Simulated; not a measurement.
# H vacancy in MgH₂: how the atoms around it move

An H vacancy in MgH₂, a crystal with space group Pbcn: charge state −1, in a supercell of 71 atoms. The atoms were relaxed with LDA.

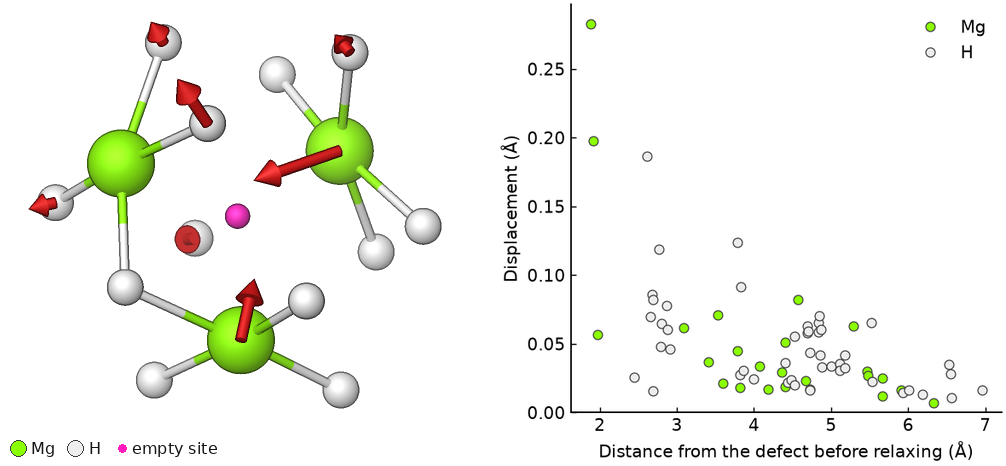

Left: the surroundings of the defect before relaxing, with arrows 5 times as long as the displacements. Right: how far each atom moves.

The nearest neighbours of the empty site are three Mg. Their distance from it shrinks from 1.92 to 1.75 Å on average. The largest displacement is 0.28 Å; beyond 3.5 Å, half the shortest distance between a defect and its periodic image, no atom moves by more than 0.13 Å.

Measured cost: 9.5 s on 4 threads of Arm Neoverse V2, shared host (relaxation of atoms, LDA, Mg24H47, 71 atoms, charge -1, k-mesh 1×1×1, cutoff 420 eV).
